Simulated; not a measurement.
# SrTiO3: Cl on a O site, part 3 of 4

What does Cl on a O site do to the electrons of SrTiO3 (Pm-3m host)? The defect is relaxed in a supercell and its densities are compared with the perfect crystal's.

DFT PBE, scalar-relativistic, plane waves, PAW. Earlier steps stand in the parts before.

## (4) The neutral defect

The input, input.yaml:

```yaml
crystal:
  lattice:
    - [7.81056, 0.0, 0.0]
    - [0.0, 7.81056, 0.0]
    - [0.0, 0.0, 7.81056]
  atoms:
    - { symbol: Sr, position: [0.2493440867, 0.2470717154, 0.2559723804], spin: 0.2 }
    - { symbol: Sr, position: [0.2493954959, 0.2556462004, 0.7397385257], spin: 0.2 }
    - { symbol: Sr, position: [0.2494696277, 0.7413402447, 0.2612978125], spin: 0.2 }
    - { symbol: Sr, position: [0.2493339783, 0.7174827595, 0.7179216004], spin: 0.2 }
    - { symbol: Sr, position: [0.7491506782, 0.2601298265, 0.2711706844] }
    - { symbol: Sr, position: [0.749199817, 0.2555981018, 0.7447084796] }
    - { symbol: Sr, position: [0.7492281537, 0.7359583228, 0.2649957379] }
    - { symbol: Sr, position: [0.7491859832, 0.7365476318, 0.7411416246] }
    - { symbol: Ti, position: [-0.033984296, -0.0057727741, 0.0090498952], spin: 0.2 }
    - { symbol: Ti, position: [-0.0033983726, -0.0034341189, 0.5080497984] }
    - { symbol: Ti, position: [0.000673161, 0.4900097853, -0.0006703339] }
    - { symbol: Ti, position: [-0.0012593226, 0.4947255005, 0.497225175] }
    - { symbol: Ti, position: [0.5325671994, -0.0055418829, 0.0090899219], spin: 0.2 }
    - { symbol: Ti, position: [0.5020213854, -0.003572746, 0.5081228251] }
    - { symbol: Ti, position: [0.4980244069, 0.4902506816, -0.0006422791] }
    - { symbol: Ti, position: [0.4997745678, 0.4945883474, 0.4972810228] }
    - { symbol: Cl, position: [0.2493510702, -0.0416697168, -0.0409714668], spin: 0.2 }
    - { symbol: O, position: [0.2493745805, 0.0030530077, 0.5253627612] }
    - { symbol: O, position: [0.249222614, 0.5475440486, 0.0009827221] }
    - { symbol: O, position: [0.2493105154, 0.488033173, 0.4918321599] }
    - { symbol: O, position: [0.7493865427, 0.0766153925, 0.0249561648] }
    - { symbol: O, position: [0.7493391009, -0.0091912291, 0.4736898772] }
    - { symbol: O, position: [0.7493386523, 0.4687758472, -0.0048002758] }
    - { symbol: O, position: [0.7493180272, 0.5029403173, 0.5021910426] }
    - { symbol: O, position: [0.0388504244, 0.2561486494, -0.0047211771], spin: 0.2 }
    - { symbol: O, position: [-0.0068856958, 0.2490249998, 0.5008136257] }
    - { symbol: O, position: [-0.0543099513, 0.7607743522, 0.0047403097], spin: 0.2 }
    - { symbol: O, position: [0.0062528, 0.7486074748, 0.4962365369] }
    - { symbol: O, position: [0.4600053854, 0.2562305841, -0.0046535101], spin: 0.2 }
    - { symbol: O, position: [0.5055233136, 0.248927165, 0.5008113966] }
    - { symbol: O, position: [0.5528381329, 0.7607860901, 0.0047332838], spin: 0.2 }
    - { symbol: O, position: [0.4924812463, 0.7485399233, 0.4963443018] }
    - { symbol: O, position: [0.0170323189, 0.0045611946, 0.2462718237], spin: 0.2 }
    - { symbol: O, position: [-0.0389172604, 0.0024748834, 0.7509834554], spin: 0.2 }
    - { symbol: O, position: [-0.0039196671, 0.5014349825, 0.248275044] }
    - { symbol: O, position: [0.0036000208, 0.5053334811, 0.7483564021] }
    - { symbol: O, position: [0.4816754102, 0.0044431082, 0.2462950568], spin: 0.2 }
    - { symbol: O, position: [0.5376725432, 0.0022821775, 0.750952911], spin: 0.2 }
    - { symbol: O, position: [0.5025254174, 0.5013250846, 0.2483713407] }
    - { symbol: O, position: [0.4950505894, 0.5051971638, 0.74835363] }
magnetization:
  spin_polarized: true
basis:
  ecutwfc: 420
  fft_grid_basis: typed
kpoints:
  mp_grid: { grid: [2, 2, 2] }
hamiltonian:
  xc: pbe
  pseudopotentials: { kind: paw }
scf:
  occupations: { method: gaussian, width: 0.05 }
output:
  forces: true
  stress: false
  eigenvalues: true
  bader: true
  write_density: true
  volumetric_format: npy
  populations: true
```

The run is started by

```
$ dft run input.yaml --threads 4 --pin off --max-ram 10240MiB --backend cpu --events-out ev --progress --plain --runs-dir out
```

What it wrote:

```text
Warning: RAYON_NUM_THREADS=4 ignored (pool sized by the plan → 4); use --threads N
[... 11 set-up lines as earlier in the session ...]
Crystal: 40 atoms, lattice volume = 476.482 Å³
Basis set: ecut = 420 eV, 9315 PW (Γ), exchange–correlation on 108×108×108 points (8 copies of the dense FFT grid, shifted against one another)
Bands: 202, of which v1, the nominal top of the filled ones, is band 161 counted from 1 (160 counted from 0)
[... 2 set-up lines as earlier in the session ...]
Magnetic group: BNS 1.1 (UNI 1), of the structure as read, at distance tolerance 7.8e-5 Å
k-points: 8
[... 9 set-up lines as earlier in the session ...]
Initial density: superposition of atomic densities (chi_scale 0.1, normalization cell, long waves kept (reshape's long-wave potential 0.07 eV rms))
Starting moments: Σ|m| = 3 μB on 15 of 40 sites
[... 2 set-up lines as earlier in the session ...]
SCF iter   1: F=—  HF=-62538.645854 eV  |F-HF|=—  |Δ(HF+E_count)|=         —  Δρ=3.32e-2 (↑3.32e-2 ↓2.82e-2)  dr2=2.58e1  dr2_m=3.17e-1  M=0.000 μB ∫|m|=0.320 μB  β_m=0.30  ethr=3.10e-3  ⟨swp⟩=7.3  Hψ=15247  notcnv=0  defer=83
Mixer restart at iter 1: flushing history
preconditioner: auto → Resta (q_TF=auto, 2.554 Å⁻¹)  ε∞=5.3  [insulator: Δε(μ)=0.537 eV  Ē_g=12.738 eV  σ=0.050 eV  W_gap=1.00  n_scr=146 (ndim 8)  ℏωp=26.4 eV  f_vac=0.000  D(μ)=0.00/eV (n_scr^D=0)  ε∞_Penn≈5.3]
spin=Collinear: Resta preconditioning applied to the charge; magnetization (m = ρ↑ − ρ↓) channel mixes plain (no charge-response kernel on spin).
SCF iter   2: F=—  HF=-62535.440145 eV  |F-HF|=—  |Δ(HF+E_count)|=    3.21e0  Δρ=1.94e-2 (↑1.87e-2 ↓1.94e-2)  dr2=9.24e0  dr2_m=1.68e-1  M=0.000 μB ∫|m|=0.231 μB  β_m=0.48  ethr=3.10e-3  ⟨swp⟩=2.0  Hψ=4483  notcnv=0  defer=493
SCF iter   3: F=—  HF=-62543.718367 eV  |F-HF|=—  |Δ(HF+E_count)|=    8.28e0  Δρ=9.72e-3 (↑8.56e-3 ↓9.72e-3)  dr2=1.59e0  dr2_m=2.29e-2  M=0.003 μB ∫|m|=0.114 μB  β_m=0.60  ethr=2.88e-3  ⟨swp⟩=3.0  Hψ=5187  notcnv=0  defer=548
SCF iter   4: F=—  HF=-62545.997840 eV  |F-HF|=—  |Δ(HF+E_count)|=    2.28e0  Δρ=4.80e-3 (↑4.80e-3 ↓4.80e-3)  dr2=4.74e-1  dr2_m=6.03e-4  M=-0.003 μB ∫|m|=0.034 μB  β_m=0.60  ethr=4.94e-4  ⟨swp⟩=3.1  Hψ=5695  notcnv=0  defer=539
SCF iter   5: F=—  HF=-62545.990341 eV  |F-HF|=—  |Δ(HF+E_count)|=   7.50e-3  Δρ=2.17e-3 (↑2.17e-3 ↓2.11e-3)  dr2=7.91e-2  dr2_m=6.53e-5  M=-0.005 μB ∫|m|=0.018 μB  β_m=0.68  ethr=1.48e-4  ⟨swp⟩=3.2  Hψ=4801  notcnv=0  defer=528
SCF iter   6: F=—  HF=-62546.003488 eV  |F-HF|=—  |Δ(HF+E_count)|=   1.31e-2  Δρ=8.85e-4 (↑8.85e-4 ↓8.70e-4)  dr2=1.54e-2  dr2_m=2.56e-6  M=-0.005 μB ∫|m|=0.009 μB  β_m=0.62  ethr=2.47e-5  ⟨swp⟩=2.0  Hψ=4635  notcnv=0  defer=529
SCF iter   7: F=—  HF=-62546.006219 eV  |F-HF|=—  |Δ(HF+E_count)|=   2.73e-3  Δρ=6.17e-4 (↑6.17e-4 ↓6.10e-4)  dr2=1.46e-2  dr2_m=5.23e-7  M=-0.004 μB ∫|m|=0.006 μB  β_m=0.63  ethr=4.79e-6  ⟨swp⟩=2.1  Hψ=4970  notcnv=0  defer=529
SCF iter   8: F=—  HF=-62546.006581 eV  |F-HF|=—  |Δ(HF+E_count)|=   3.61e-4  Δρ=2.96e-4 (↑2.89e-4 ↓2.96e-4)  dr2=1.71e-3  dr2_m=3.39e-7  M=-0.004 μB ∫|m|=0.006 μB  β_m=0.60  ethr=4.54e-6  ⟨swp⟩=1.5  Hψ=3514  notcnv=0  defer=529
SCF iter   9: F=—  HF=-62546.007182 eV  |F-HF|=—  |Δ(HF+E_count)|=   6.01e-4  Δρ=1.49e-4 (↑1.43e-4 ↓1.49e-4)  dr2=5.92e-4  dr2_m=1.52e-7  M=-0.004 μB ∫|m|=0.006 μB  β_m=0.67  ethr=5.33e-7  ⟨swp⟩=2.0  Hψ=4341  notcnv=0  defer=529
[... 17 lines left out ...]
SCF iter  27: F=-62546.004846 eV  HF=-62546.004850 eV  |F-HF|=4.54e-6  |Δ(HF+E_count)|=   1.24e-4  Δρ=1.30e-4 (↑1.30e-4 ↓1.02e-4)  dr2=2.16e-5  dr2_m=5.72e-5  M=-0.078 μB ∫|m|=0.170 μB  β_m=0.21  ethr=8.50e-12  ⟨swp⟩=4.4  Hψ=9742  notcnv=0  defer=529  recentre
SCF iter  28: F=-62546.004968 eV  HF=-62546.004995 eV  |F-HF|=2.66e-5  |Δ(HF+E_count)|=   1.45e-4  Δρ=7.83e-5 (↑5.87e-5 ↓7.83e-5)  dr2=4.54e-5  dr2_m=1.50e-5  M=-0.115 μB ∫|m|=0.245 μB  β_m=0.21  ethr=8.50e-12  ⟨swp⟩=5.1  Hψ=11458  notcnv=0  defer=529
SCF iter  29: F=-62546.005024 eV  HF=-62546.005032 eV  |F-HF|=7.32e-6  |Δ(HF+E_count)|=   3.68e-5  Δρ=3.17e-5 (↑1.70e-5 ↓3.17e-5)  dr2=1.25e-5  dr2_m=1.25e-6  M=-0.105 μB ∫|m|=0.286 μB  β_m=0.46  ethr=8.50e-12  ⟨swp⟩=4.3  Hψ=9650  notcnv=0  defer=529
SCF iter  30: F=-62546.005033 eV  HF=-62546.005032 eV  |F-HF|=4.25e-7  |Δ(HF+E_count)|=   3.79e-7  Δρ=2.74e-5 (↑2.74e-5 ↓2.63e-5)  dr2=7.85e-7  dr2_m=3.04e-6  M=-0.108 μB ∫|m|=0.303 μB  β_m=0.56  ethr=8.50e-12  ⟨swp⟩=4.2  Hψ=9561  notcnv=0  defer=529
SCF iter  31: F=-62546.005005 eV  HF=-62546.005012 eV  |F-HF|=6.50e-6  |Δ(HF+E_count)|=   2.03e-5  Δρ=7.30e-5 (↑7.30e-5 ↓5.00e-5)  dr2=1.07e-5  dr2_m=1.61e-5  M=-0.099 μB ∫|m|=0.258 μB  β_m=0.56  ethr=8.50e-12  ⟨swp⟩=4.6  Hψ=9897  notcnv=0  defer=529  recentre
SCF iter  32: F=-62546.005034 eV  HF=-62546.005035 eV  |F-HF|=4.43e-7  |Δ(HF+E_count)|=   2.28e-5  Δρ=9.26e-6 (↑3.11e-6 ↓9.26e-6)  dr2=7.56e-7  dr2_m=1.12e-7  M=-0.105 μB ∫|m|=0.293 μB  β_m=0.61  ethr=8.50e-12  ⟨swp⟩=4.2  Hψ=9608  notcnv=0  defer=529
SCF iter  33: F=-62546.005035 eV  HF=-62546.005035 eV  |F-HF|=1.21e-7  |Δ(HF+E_count)|=   2.07e-7  Δρ=4.09e-6 (↑4.09e-6 ↓2.42e-6)  dr2=1.78e-7  dr2_m=1.74e-8  M=-0.105 μB ∫|m|=0.294 μB  β_m=0.57  ethr=8.50e-12  ⟨swp⟩=2.8  Hψ=6059  notcnv=0  defer=529
SCF iter  34: F=-62546.005035 eV  HF=-62546.005035 eV  |F-HF|=6.59e-9  |Δ(HF+E_count)|=   1.78e-8  Δρ=1.98e-6 (↑1.16e-6 ↓1.98e-6)  dr2=2.17e-8  dr2_m=8.12e-9  M=-0.105 μB ∫|m|=0.296 μB  β_m=0.68  ethr=8.50e-12  ⟨swp⟩=2.4  Hψ=6094  notcnv=0  defer=529
SCF iter  35: F=-62546.005035 eV  HF=-62546.005035 eV  |F-HF|=1.96e-9  |Δ(HF+E_count)|=   1.04e-8  Δρ=5.31e-7 (↑4.74e-7 ↓5.31e-7)  dr2=3.37e-9  dr2_m=4.16e-10  M=-0.105 μB ∫|m|=0.295 μB  β_m=0.67  ethr=6.76e-12  ⟨swp⟩=2.0  Hψ=5800  notcnv=0  defer=529
SCF iter  36: F=-62546.005035 eV  HF=-62546.005035 eV  |F-HF|=2.10e-9  |Δ(HF+E_count)|=  9.60e-10  Δρ=3.81e-7 (↑2.17e-7 ↓3.81e-7)  dr2=2.45e-9  dr2_m=1.16e-10  M=-0.105 μB ∫|m|=0.295 μB  ethr=1.05e-12  ⟨swp⟩=12.6  Hψ=18728  notcnv=0
SCF 1 converged in 36 iterations: F = -62546.005035 eV  dr2 = 2.45e-9
at 10 of the mixer's solves, the last at iteration 27, it left a direction of its history that read negative out of its fit and stepped the other way along it
SCF converged after 36 iterations
Magnetization: -0.1053 μB (160.4473 up, 160.5527 down)
Absolute magnetization: 0.2954 μB (∫|ρ↑−ρ↓|, with the PAW one-centre terms)
Spin contamination: 0.0319 ħ² per cell (⟨S²⟩ above its minimum at these occupations)
Per-site moments (μB) at R_I (Å): [(-2.1501135136140108e-5, 1.0799279888327096), (-5.183351625424532e-5, 1.0667716678209325), (-6.153735345088533e-5, 1.045595142581138), (-5.587618227367727e-6, 1.0378355269595878), (-1.3345297866707049e-5, 0.9893731346475303), (-3.900833517740703e-5, 1.0597439814729444), (-6.0433789275993665e-5, 1.05351244306041), (-7.581861083188465e-5, 1.0618474111704455), (-0.02769952199964144, 0.7484768345079011), (-0.02842290320089014, 0.7912478834276022), (0.011452370909916331, 0.7635522998630505), (0.008634400435037423, 0.7919035581942168), (-0.02797061740946408, 0.7487761310747438), (-0.028458289351217803, 0.7909753974984367), (0.011544623622287205, 0.7639736118190803), (0.008650658564355575, 0.7917833415570492), (-0.000367189130294862, 0.9339089616127721), (0.002374973525272214, 0.8161637519416886), (-0.0009909830457167472, 0.8219822568469569), (-0.0006153184261708566, 0.8074263101003885), (0.002375270277185744, 0.7484768345079011), (0.0021829676246815973, 0.8045130266251915), (-0.001047594943454129, 0.8127572992907761), (-0.0006370956419160176, 0.804198759565802), (-0.0002149796072033397, 0.7635522998630505), (0.00040305259025658763, 0.7919035581942168), (0.001320160236661827, 0.7551246197503847), (0.0006531017648825573, 0.8003966378740482), (-0.00021086917264008764, 0.7639736118190803), (0.0004039254836022832, 0.7917833415570492), (0.0013236589594051826, 0.7558154678331982), (0.0006565192029446606, 0.8001489370866132), (0.0013876626191090939, 0.7824781869093147), (0.0025795722352874697, 0.7912478834276022), (-0.0009304639849572767, 0.8024185005710636), (-0.0008769938528190005, 0.8099814912422112), (0.0013934844175525502, 0.7822939071739028), (0.0025943453711119694, 0.7909753974984367), (-0.000933134667668477, 0.8022937738409629), (-0.0008803541968623117, 0.8097846291513332)]
Free energy (F): -62546.005035 eV
Harris-Foulkes:  -62546.005035 eV  (|F-HF|=2.10e-9)
Internal energy: -62545.996547 eV  (E = F + TS)
E sigma→0 (E₀):  -62546.000791 eV
Entropy (-TS):   -0.008488 eV (-0.212 meV/atom)
Fermi energy:    12.396022 eV
--- Per-component energies (eV) ---
  E_band       = -1541.718790
  E_kinetic    = 8401.808800
  E_local      = -18871.515029  (includes V_loc(G=0)·N_el)
  E_nonlocal   = 2774.689480
  E_hartree    = 6627.182608
  E_xc         = -4013.578616
  E_vxc        = -4617.519331  (∫ρ·V_xc dr)
  E_paw        = -34216.775340  (= ΣΔE_a)
  E_vpaw       = -2483.605688  (= ΣTr[D̂ρ^β])
  E_aug_tail   = 0.057565  (compensation charges beyond the density's cutoff)
  E_ewald      = -23247.866015
  E_smearing   = -0.008488  (= −TS)
  E_closure    = 0.000000  (closes the sum)
  Σ components = -62546.005035   (vs F -62546.005035, Δ=0.00e0)
--- Forces (eV/Å), atoms counted from 1 ---
  atom   1  Sr    -0.00480006    -0.00153675    -0.00798984
  atom   2  Sr    -0.00705251     0.01882640    -0.00670035
  atom   3  Sr    -0.00889836    -0.00551628    -0.00414292
  atom   4  Sr    -0.00502881     0.02674860     0.02911562
  atom   5  Sr     0.00874765     0.01712901     0.00848889
  atom   6  Sr     0.00833224     0.00655584    -0.02630608
  atom   7  Sr     0.00635838    -0.00992246     0.00526863
  atom   8  Sr     0.00923364    -0.00422635    -0.00752018
  atom   9  Ti     0.02154650     0.01686288     0.00262349
  atom  10  Ti     0.00026094    -0.00714934     0.01197855
  atom  11  Ti     0.01026797     0.00381330     0.00189810
  atom  12  Ti    -0.00703007    -0.01453823     0.01323345
  atom  13  Ti     0.00075917     0.00555000     0.00410870
  atom  14  Ti     0.00140820    -0.00121571     0.00944616
  atom  15  Ti    -0.01086980    -0.00383835     0.00298033
  atom  16  Ti     0.01572388    -0.00939528     0.01127726
  atom  17  Cl    -0.00539616    -0.00877292    -0.01657300
  atom  18  O     -0.00168785    -0.00140391    -0.00475569
  atom  19  O      0.01561090    -0.00896078     0.01452318
  atom  20  O      0.00170632    -0.00795567    -0.00610520
  atom  21  O     -0.01723451    -0.02341238    -0.00910587
  atom  22  O     -0.00088011    -0.01751597    -0.01628553
  atom  23  O     -0.00812003    -0.00797940    -0.00543171
  atom  24  O     -0.00467670     0.00375916     0.00557297
  atom  25  O      0.00488926    -0.00609526    -0.00598754
  atom  26  O      0.00209265    -0.01789740    -0.00456186
  atom  27  O     -0.00235364     0.00071788    -0.00003329
  atom  28  O     -0.00495367     0.01310015    -0.00365132
  atom  29  O     -0.00905618    -0.01557641    -0.00776510
  atom  30  O     -0.00350900    -0.01475945    -0.00144151
  atom  31  O      0.00018736     0.00195029     0.00219814
  atom  32  O      0.00088570     0.01076171    -0.00712925
  atom  33  O      0.00552866     0.01281769    -0.00193376
  atom  34  O     -0.00520236     0.01019277     0.01182655
  atom  35  O      0.00366249    -0.00361432    -0.01003562
  atom  36  O     -0.00745977     0.00057654     0.00975999
  atom  37  O     -0.00403969     0.01627726    -0.00509581
  atom  38  O      0.00137976     0.01930979     0.02009889
  atom  39  O     -0.00481510     0.00245037    -0.02212032
  atom  40  O      0.00447831     0.00387003     0.01624999
  max |Σ_I F_I| component: 2.28e-5 eV/Å
--- Band table (eV; the first three rows and the last of 16) ---
  k-point 0 ↑: bands = ["-46.0526", "-46.0439", "-45.9600", "-45.9534", "-45.8701", "-45.8687", "-45.8196", "-45.8177", "-22.6547", "-22.4976", "-22.4729", "-22.4438", "-22.4018", "-22.3918", "-22.3718", "-22.3132", "-22.3095", "-22.3026", "-22.2980", "-22.2904", "-22.2755", "-22.2676", "-22.2541", "-22.2218", "-22.2176", "-22.2069", "-22.1887", "-22.1881", "-22.1762", "-22.1736", "-22.1650", "-22.1608", "-22.1559", "-22.1444", "-22.1351", "-22.1141", "-22.0894", "-22.0864", "-22.0826", "-22.0575", "-7.7914", "-7.4330", "-7.3818", "-7.3579", "-6.9370", "-6.5836", "-6.5724", "-6.5527", "-6.4677", "-6.4063", "-6.3835", "-6.3731", "-6.3545", "-6.3501", "-6.2576", "-6.2135", "-6.1397", "-6.0961", "-5.9370", "-5.9268", "-5.8875", "-5.8492", "-5.7804", "-5.5763", "-4.6120", "-4.6017", "-4.4455", "-4.4064", "-4.3648", "-4.3563", "-4.3167", "-4.2715", "-4.2638", "-4.2389", "-4.2368", "-4.2302", "-4.1809", "-4.1426", "-4.1332", "-3.9201", "-3.9175", "-3.8706", "-3.8265", "-3.7887", "-3.6715", "-3.6466", "-3.6350", "-3.5971", "4.5308", "5.1709", "5.1991", "5.5677", "5.6694", "5.7389", "5.8413", "5.8941", "5.9375", "5.9740", "6.1001", "6.1229", "6.2130", "6.2636", "6.3179", "6.3613", "6.3677", "6.5007", "6.6461", "6.6798", "6.7839", "7.2178", "7.2841", "7.3294", "7.3543", "7.3580", "7.3749", "7.3900", "7.4153", "7.4169", "7.4521", "7.4968", "7.5169", "7.5805", "7.6400", "7.7072", "7.7903", "7.8423", "7.8605", "7.8989", "7.9563", "8.0306", "8.0432", "8.0530", "8.1660", "8.3986", "8.4322", "8.4976", "8.5138", "8.5531", "8.5996", "8.6249", "8.7154", "8.7327", "8.9771", "9.0095", "9.0552", "9.2448", "9.3444", "9.3547", "9.3936", "9.4055", "9.5017", "9.5034", "9.7051", "9.7299", "9.7435", "9.7865", "9.9641", "10.0226", "10.0385", "10.0601", "12.2944", "12.3774", "12.4806", "12.4911", "12.6108", "12.9323", "13.5329", "13.8039", "13.9165", "14.0034", "14.0436", "14.0735", "14.1171", "14.1217", "14.1671", "14.1909", "14.2355", "14.2404", "14.2950", "14.4090", "14.6489", "14.7076", "14.7527", "14.8012", "14.8782", "14.9105", "14.9476", "15.0377", "15.1491", "15.5043", "15.6439", "15.7257", "15.8904", "16.0574", "16.6197", "16.6357", "16.7126", "16.8681", "17.0752", "17.1409", "17.2631", "17.4181"]
[... 3 lines left out ...]
--- Löwdin populations: 40 sites ---
  site symbol       q [e]    m [muB]
     0     Sr      8.2711     0.0000
     1     Sr      8.2720    -0.0000
     2     Sr      8.2728     0.0000
     3     Sr      8.2722    -0.0000
     4     Sr      8.2618     0.0000
     5     Sr      8.2650     0.0000
     6     Sr      8.2662    -0.0000
     7     Sr      8.2690    -0.0000
     8     Ti     10.8925    -0.0470
     9     Ti     10.8356    -0.0466
    10     Ti     10.8195     0.0196
    11     Ti     10.8850     0.0142
    12     Ti     10.8924    -0.0474
    13     Ti     10.8360    -0.0466
    14     Ti     10.8194     0.0197
    15     Ti     10.8854     0.0142
    16     Cl      7.3192     0.0006
    17      O      6.8986     0.0032
    18      O      6.9040    -0.0013
    19      O      6.9155    -0.0009
    20      O      6.7252     0.0034
    21      O      6.8662     0.0031
    22      O      6.8712    -0.0014
    23      O      6.9034    -0.0009
    24      O      6.8572    -0.0003
    25      O      6.8795     0.0005
    26      O      6.8397     0.0017
    27      O      6.9023     0.0009
    28      O      6.8575    -0.0003
    29      O      6.8798     0.0005
    30      O      6.8406     0.0017
    31      O      6.9025     0.0009
    32      O      6.8723     0.0021
    33      O      6.8673     0.0034
    34      O      6.8754    -0.0013
    35      O      6.9010    -0.0012
    36      O      6.8722     0.0021
    37      O      6.8674     0.0034
    38      O      6.8757    -0.0013
    39      O      6.9010    -0.0012
  spilling = 0.008065 (of n_electrons = 321.000000)
--- Bader charges: 40 sites ---
  site symbol  charge [e]  shift [e]    m [muB]
     0     Sr      1.5855     0.0000     0.0000
     1     Sr      1.5734     0.0000    -0.0001
     2     Sr      1.5786     0.0000    -0.0002
     3     Sr      1.5484     0.0001    -0.0001
     4     Sr      1.5726     0.0001    -0.0001
     5     Sr      1.5755     0.0000    -0.0001
     6     Sr      1.5705     0.0000    -0.0002
     7     Sr      1.5742     0.0000    -0.0002
     8     Ti      2.1498     0.0057    -0.0388
     9     Ti      2.1922     0.0037    -0.0378
    10     Ti      2.1984     0.0041     0.0159
    11     Ti      2.1650     0.0040     0.0115
    12     Ti      2.1498     0.0057    -0.0391
    13     Ti      2.1920     0.0037    -0.0379
    14     Ti      2.1983     0.0041     0.0160
    15     Ti      2.1646     0.0040     0.0115
    16     Cl     -0.7005     0.0001    -0.0040
    17      O     -1.2946     0.0011    -0.0006
    18      O     -1.2866     0.0009     0.0002
    19      O     -1.3078     0.0012     0.0004
    20      O     -1.1937     0.0041    -0.0011
    21      O     -1.2709     0.0014    -0.0008
    22      O     -1.2673     0.0012     0.0003
    23      O     -1.3021     0.0014     0.0004
    24      O     -1.2473     0.0017    -0.0003
    25      O     -1.2880     0.0014    -0.0002
    26      O     -1.2331     0.0021     0.0011
    27      O     -1.2990     0.0012     0.0000
    28      O     -1.2477     0.0017    -0.0003
    29      O     -1.2881     0.0014    -0.0002
    30      O     -1.2339     0.0020     0.0011
    31      O     -1.2991     0.0012     0.0000
    32      O     -1.2697     0.0013    -0.0014
    33      O     -1.2610     0.0013    -0.0001
    34      O     -1.2858     0.0014     0.0003
    35      O     -1.2980     0.0012     0.0004
    36      O     -1.2696     0.0013    -0.0014
    37      O     -1.2611     0.0013    -0.0001
    38      O     -1.2860     0.0014     0.0003
    39      O     -1.2981     0.0012     0.0004
  estimated error of the sums over rays = 5.2e-4 e
```

Run time: 2.3 min. Hardware: 4 threads of Intel Xeon 6975P-C (Granite Rapids), shared host; peak memory 2.9 GiB.

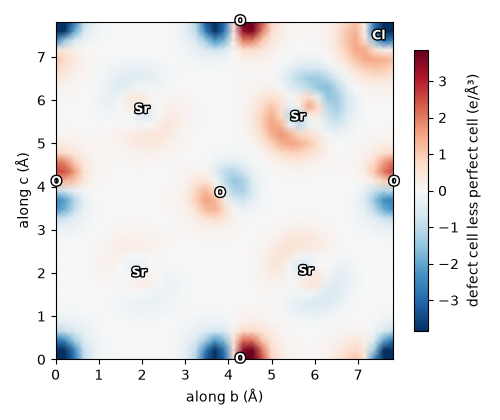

Density of the defect cell less that of the perfect one in a lattice plane of the grid's cell (edges 7.81 and 7.81 Å, at 0.249 of the third edge), which holds Sr and Cl and O; moved atoms show as pairs of gain and loss.

(Continued in part 4 of 4.)
